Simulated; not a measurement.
# Ti_C in C (Fd-3m), charge 0, part 2 of 2

One charge state (0) of a substitutional impurity in C (Fd-3m), run in a cell of 128 host atoms with 1 C taken out and 1 Ti put in.

Plane-wave PAW DFT, PBEsol; relaxation and single points of a defect supercell.

So far: The starting structure; Relaxing the atoms, PBEsol.

### Step 3. Single point

Level of this step: plane-wave PAW DFT, PBEsol; single point of a neutral defect supercell on the structure relaxed with PBEsol; PAW set soft_1.

The relaxed structure is kept and the sampling changed to a 2×2×2 shifted mesh. This run also reports how far each state near the gap is spread.

The sampling is now a 2×2×2 shifted mesh.

q0.point/input.yaml reads:

```yaml
crystal:
  checkpoint: "../q0.relax.run"
  host: checkpoint
basis:
  ecutwfc: 420
  xc_grid: 2
hamiltonian:
  xc: pbesol
  pseudopotentials: { kind: paw, paw: { folder: soft_1 }, xc_functional: pbe }
kpoints:
  mp_grid: { grid: [2, 2, 2], shift: [0.5, 0.5, 0.5] }
scf:
  occupations: { method: fermi_dirac, width: 0.01 }
  max_iter: 100
output:
  forces: true
  eigenvalues: true
  charged_corrections:
    epsilon: 5.87
    static_epsilon: 5.87
    defect_position: [0.5, 0.5, 0.5]
  eigenstates: { localisation: true }
  populations: true
  band_densities: [{ bands: [v1, v1] }, { bands: [c1, c1] }]
  write_density: true
  write_potential: true
  volumetric_format: npy
  elf: true
checkpoint:
  read: "../q0.relax.run"
  write: "../q0.point.run"
  compress: false
  write_wavefunctions: false
  write_every: 100000
```

Launch:

```
> dft run input.yaml --threads 4 --pin off --max-ram 7536MiB --backend cpu --events-out ev --progress --plain --runs-dir out
```

Numbers of over 12 decimals in the logs are rounded to 6 here.

What it wrote:

```text
[...]
Warning: the atoms were moved onto the symmetric positions of the space group found under crystal.symmetry.tolerance 1.0e-5 (fractional; [...]
Warning: at least one further symmetry operation maps every atom of the structure, as the run holds it, onto an atom to within 2.02e-5 (fractional), and is not used: no operation is sought that the atoms, as the run holds them, miss by more than 2.00e-5, [...]
Warning: checkpoint.read: the run can stay near the saved state's solution: 82 site(s) moved relative to the saved geometry (max |Δs| = 4.089e-6 fractional); [...]
crystal.checkpoint: the structure is that of <dir>, a `relax` run, at its step 12: its result, under pbesol at a charge of 0 e; 128 atoms read, 0 with a starting moment; crystal.structure_sha256 for this input is
[...]
Crystal: 128 atoms, lattice volume = 718.100 Å³
Basis set: ecut = 420 eV, 14163 PW (Γ), exchange–correlation on 144×144×144 points (8 copies of the dense FFT grid, shifted against one another)
Bands: 388, of which v1, the nominal top of the filled ones, is band 260 counted from 1 (259 counted from 0)
Symmetry: 2 space group operations
[...]
k-points: 3 of 8 (time reversal used)
[...]
iter 1 solved again at ethr=6.11e-6 eV; its pass at ethr=3.10e-3 eV (dr2=3.18e-2 eV) is discarded
[...]
SCF iter   6: F=-33791.639327 eV  HF=-33791.639327 eV  |F-HF|=3.39e-9  |Δ(HF+E_count)|=   1.36e-8  Δρ=6.94e-7  dr2=4.64e-9  ethr=1.69e-11  ⟨swp⟩=6.0  Hψ=5625  notcnv=0
SCF 1 converged in 6 iterations: F = -33791.639327 eV  dr2 = 4.64e-9
[...]
SCF converged after 6 iterations
Free energy (F): -33791.639327 eV
[...]
Internal energy: -33791.639327 eV  (E = F + TS)
E sigma→0 (E₀):  -33791.639327 eV
Fermi energy:    15.641657 eV
[...]
--- Forces (eV/Å), atoms counted from 1 ---
  atom   1  C      0.03423918     0.03220456     0.03220456
  atom   2  C     -0.03453312    -0.03488896    -0.03488896
  [... 50 atoms left out ...]
  atom  53  C      0.10106095     0.02534046     0.02534046
  atom  54  C     -0.07857787     0.07474399     0.07474399
  [... 23 atoms left out ...]
  atom  78  C      0.07359687    -0.07831841     0.07622520
  [... 4 atoms left out ...]
  atom  83  C      0.02522702     0.02559813     0.10082498
  atom  84  C      0.07359687     0.07622520    -0.07831841
  atom  85  Ti    -0.16764875    -0.17024498    -0.17024498
  atom  86  C     -0.07221877    -0.06975631    -0.06975631
  atom  87  C      0.05141277     0.05156426     0.02065059
  [... 5 atoms left out ...]
  atom  93  C      0.05141277     0.02065059     0.05156426
  [... 23 atoms left out ...]
  atom 117  C      0.02188033     0.05073451     0.05073451
  [... 11 atoms left out ...]
  max |Σ_I F_I| component: 4.42e-6 eV/Å
--- Band table (eV) ---
[...]
[... further k-points left out ...]
--- Löwdin populations: 128 sites ---
  site symbol       q [e]
     0      C      3.9872
     1      C      3.9878
  [... 50 atoms left out ...]
    52      C      4.0101
    53      C      4.1637
  [... 23 atoms left out ...]
    77      C      4.1637
  [... 4 atoms left out ...]
    82      C      4.0101
    83      C      4.1637
    84     Ti     11.1654
    85      C      4.2560
    86      C      3.9815
  [... 5 atoms left out ...]
    92      C      3.9815
  [... 23 atoms left out ...]
   116      C      3.9815
  [... 11 atoms left out ...]
  spilling = 0.003248 (of n_electrons = 520.000000)
--- Band densities, each state counted as filled ---
  window                                       electrons  max residual (eV)  cut levels
  bands: [v1, v1]                               2.000000             3.4e-9           1
  bands: [c1, c1]                               2.000000             1.3e-4           1
```

Elapsed: 85 s, on 4 threads of Arm Neoverse V2, shared host; peak memory 4 GiB; 5.5 min of CPU time.

In the SCF lines HF is the Harris–Foulkes energy and dr2 the Hartree energy of the density residual, in eV; the loop may stop once dr2 is under the threshold and the program's other checks hold. Hψ counts applications of the Hamiltonian.

Under PBEsol at a 2×2×2 shifted mesh the largest force component on this structure is 0.17 eV/Å, so it isn't at rest in these settings.

From eigenstates.tsv, first k-point; energies on the run's zero. The participation number counts the atoms that a state is spread over, of 128; bands count from 0.

```csv
spin,band,energy (eV),occupation,participation,largest share on,share
both,254,12.819,2.00,32.9,C86,0.13
both,255,13.219,2.00,69.7,Ti85,0.05
both,256,13.219,2.00,69.6,C54,0.06
both,257,13.452,2.00,12.7,C86,0.22
both,258,13.958,2.00,13.1,Ti85,0.20
both,259,13.958,2.00,13.1,Ti85,0.20
both,260,17.252,0.00,2.9,Ti85,0.58
both,261,17.252,0.00,2.9,Ti85,0.58
both,262,18.076,0.00,48.1,Ti85,0.10
both,263,18.076,0.00,48.2,Ti85,0.10
both,264,18.146,0.00,67.3,Ti85,0.07
```

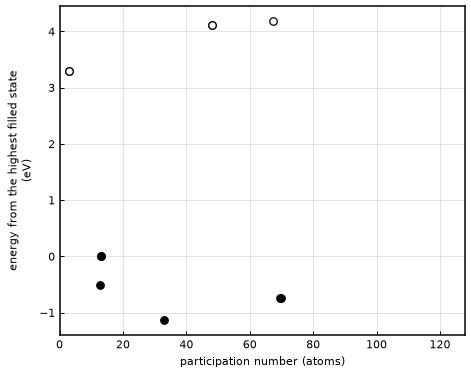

States next to the filling edge at the first k-point: energy against spread. Filled marks are occupied, open marks empty.

Under PBEsol at the first k-point of a 2×2×2 shifted mesh, the highest filled state is spread over 13 of 128 atoms, and the lowest empty one, 3.29 eV above it, is spread over 3 of 128 atoms.

Valence electrons by atom (Löwdin), nearest atoms first, with the excess over far atoms of the same element, which can also hold differences between inequivalent host sites (the log counts sites from 0):

```csv
atom,distance from the centre (Å),electrons,excess
Ti85,0.49,11.165,-
C86,1.57,4.256,0.268
C84,1.87,4.164,0.176
C54,1.87,4.164,0.176
C78,1.87,4.164,0.176
C93,2.50,3.982,-0.006
C117,2.50,3.982,-0.006
C87,2.50,3.982,-0.006
```

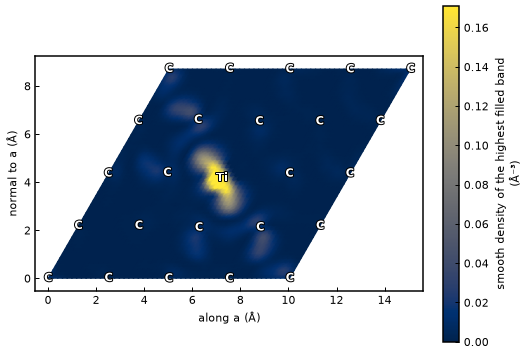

Smooth density of the highest filled band in the ac plane at fractional y = 0.500, through the centre, with atoms of C and Ti within 0.45 Å of it.

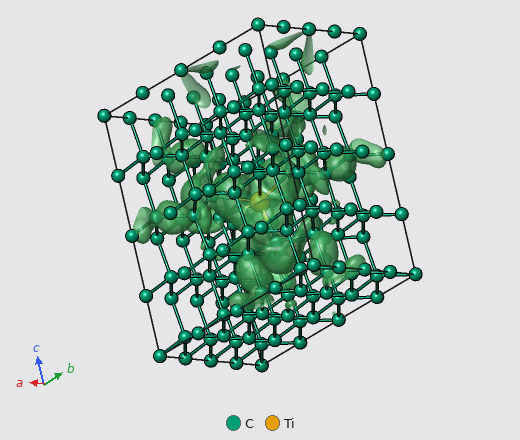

Surface of smooth density of the highest filled band = 0.0094 Å⁻³, which holds about 70 % of the integral of its size. Bonds to atoms that aren't drawn are left out.

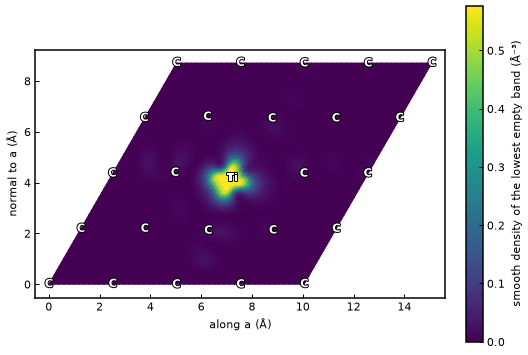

Smooth density of the lowest empty band in the ac plane at fractional y = 0.500, through the centre, with atoms of C and Ti within 0.45 Å of it.

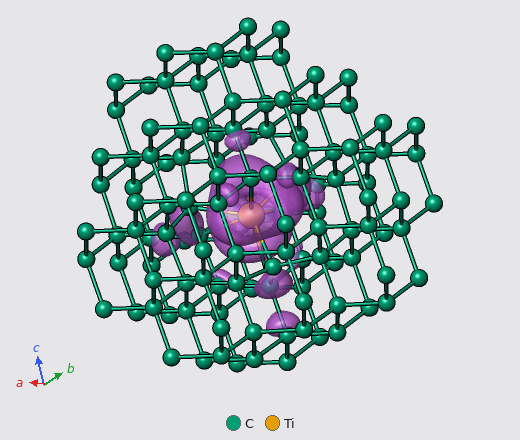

Surface of smooth density of the lowest empty band = 0.016 Å⁻³, which holds about 70 % of the integral of its size. Atoms within 5.5 Å of the centre are drawn.

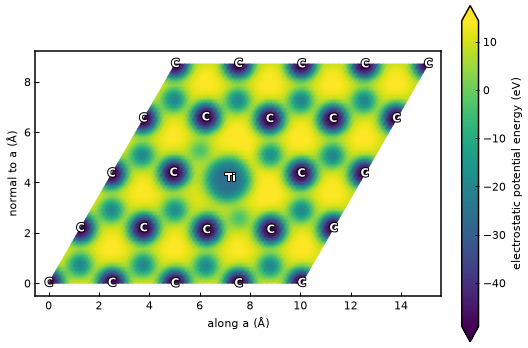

Electrostatic potential energy in the ac plane at fractional y = 0.500, through the centre, with atoms of C and Ti within 0.45 Å of it. With pseudopotentials it is smooth inside the atoms' cores, unlike the true potential.

### Step 4. Results

```
charge                                                                 : 0
total moment                                                           : none, the run has no spin polarisation
energy gained in the first finished relaxation of this state as set up : 18.26 eV, from the randomly displaced start
largest displacement from the ideal sites                              : 0.49 Å
neighbours of Ti85                                                     : C 1.79, C 1.79, C 1.79, C 2.07, C 2.18, C 2.18, C 2.18 Å
move of Ti85 off its site                                              : 0.49 Å
highest filled state at the first k-point                              : spread over 13 of 128 atoms
lowest empty state at the first k-point                                : 3.29 eV above it, spread over 3 of 128 atoms
```

In words: At charge 0 the cell relaxes by 18.26 eV from its start (a figure that depends in part on that start) in its first finished relaxation; after the last one (PBEsol) atoms stand up to 0.49 Å from the ideal sites; at the first k-point the highest filled state is spread over 13 of 128 atoms and the lowest empty one lies 3.29 eV above it. place-levels (PBEsol) holds charge 0 at 0 μB (lowest) and 2 μB (2.52 eV over the lowest), and puts (+1/0) at 0.00 eV (with band filling) and (0/−1) at 3.66 eV above the valence top, with a gap of 4.02 eV. The energy fell by 18.258 eV from the randomly displaced start; against the sites as typed, Ti85 ends farthest off, by 0.49 Å. What this leaves open: PBEsol makes the gap too small and tends to spread out bound carriers; force components of up to 0.17 eV/Å remain in a run at the final settings.

[Logs are printed without paths, hosts, clocks, repeated set-up lines and the standing remarks that a program may print on its own settings, such as how far it seeks lower states.]

[Hosts, paths, dates, database ids (printed as entryN), source tags and the programs' standing remarks are cut or masked in the printed files.]

[A defect's name tells the site on which it was built; relaxed atoms can leave that site.]

[For some hosts the program warned that the k-mesh of the response run may be too coarse for force constants and the static dielectric constant; such warnings are not shown here.]
